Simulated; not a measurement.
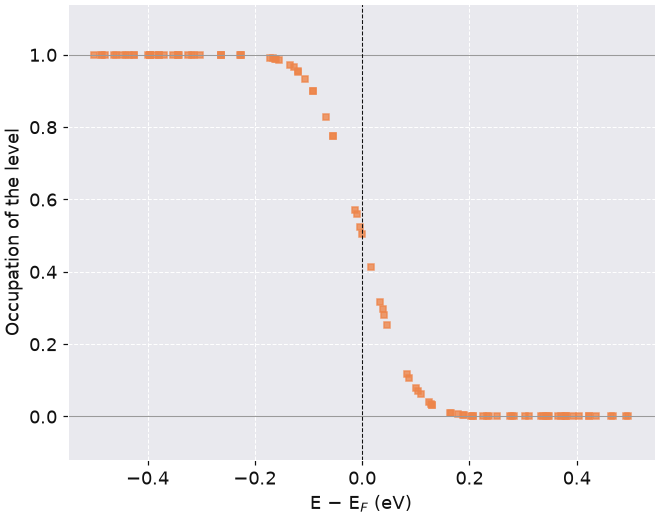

Occupations of the one-electron levels of the k mesh against their energy, from a run on Zr$_{2}$Ir, space group I4/mcm, 6 atoms in the cell, with the program.

### Name the smearing function and its width.

Gaussian smearing with a width of 0.1 eV. The occupations stay between 0 and 1 and die off fast, as an error function; the slope at the Fermi level is 1/(√π × width).

The run behind this (6 atoms in its input) took 11 s on one thread of Arm Neoverse V1. The host was shared, and the program was a development build.
